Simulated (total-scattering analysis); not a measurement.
# Water: partial g(r) and coordination numbers

The sample is water at 250 K, 1200 atoms in a periodic box. The method: classical molecular dynamics, SPC/E water (Berendsen, Grigera and Straatsma, J. Phys. Chem. 91, 6269 (1987)). The density is 0.97 g/cm³, the mean pressure −0.1 GPa at fixed volume. All curves are averages over 12.5 ps.

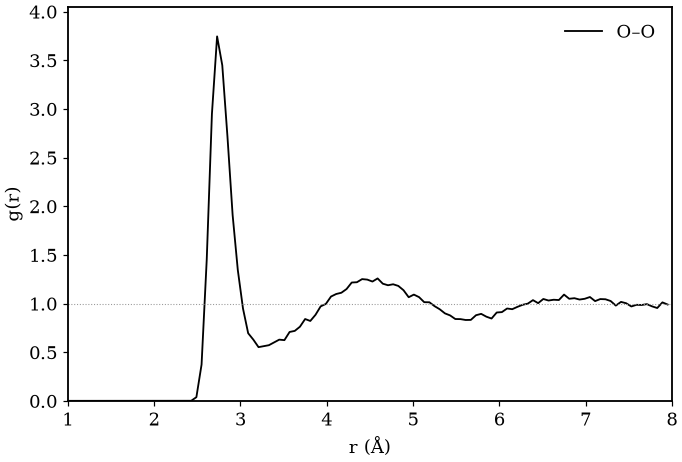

The O–O curve has its first peak at 2.74 Å and its first minimum at 3.28 Å. Counting up to there gives 4.14 O atoms around each O. g(r) doesn't fall to zero there (it stays at 0.57), so the count depends somewhat on where the shell is taken to end. Far out g(r) tends to 1, the average density: there is no long-range order. All other kinds of pairs, those with hydrogen among them, are left out.

Unless a measurement is named, the values are calculated.

Run time: 4.5 min on 1 thread of Arm Neoverse V2, shared host (LAMMPS, dynamics of 63300 steps in all, H2O, 1200 atoms).
